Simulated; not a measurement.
# Electron bands of MgSc

MgSc (space group Pm3̄m, No. 221), a = 3.596 Å. The plot shows bands taken from an r²SCAN calculation by the program (a plane-wave cutoff of 500 eV and 12 × 12 × 12 k-points). Dots are the computed points. Zero is the Fermi level.

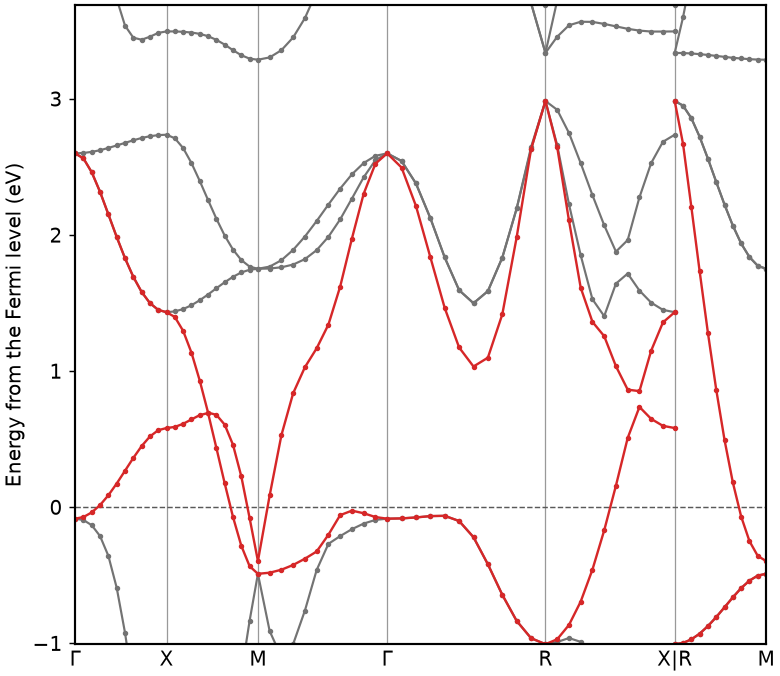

Two bands cross the Fermi level on these lines, so there is no gap. The lowest of them runs from −1.01 eV at R to 0.74 eV between X and R (about 27 % of the way from X). Another, higher up, runs from −0.40 eV at M to 2.98 eV at R. Whether MgSc takes this structure at room conditions isn't tested here.

Measured cost: 4.1 s on 4 threads of Intel Xeon Platinum 8488C (Sapphire Rapids), shared host (SCF, bands and DOS, r2SCAN, MgSc, 2 atoms, k-mesh 12×12×12, cutoff 500 eV, dense mesh 16×16×16).
